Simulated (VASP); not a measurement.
# Which axis? Three views of NiSi

NiSi in the orthorhombic space group Pmmn, with a = 2.934 Å, b = 3.270 Å and c = 4.635 Å. Cell and atoms were relaxed with LDA in VASP.

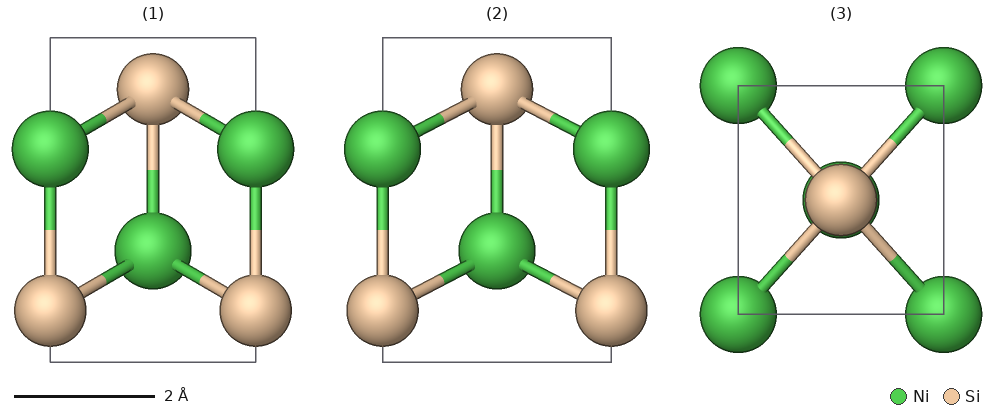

**Panel (1) looks down which axis?** Down b: its outline is spanned by a and c (2.93 by 4.63 Å), which the scale bar confirms.

**Panel (2) looks down which axis?** Down a: its outline is spanned by b and c (3.27 by 4.63 Å), which the scale bar confirms.

**Panel (3) looks down which axis?** Down c: its outline is spanned by a and b (2.93 by 3.27 Å), which the scale bar confirms.

Atoms that lie behind one another merge in such a view: the 10 balls drawn show at 6 places down a, 6 places down b and 5 places down c.

Cost of the run (VASP, cell relaxation, LDA, spin-polarised, SiNi, 4 atoms, k-mesh 9×8×6, cutoff 520 eV): 97 s of wall time on 8 MPI ranks of Intel Xeon Platinum 8259CL at 2.50GHz (Skylake/Cascade Lake), shared host.
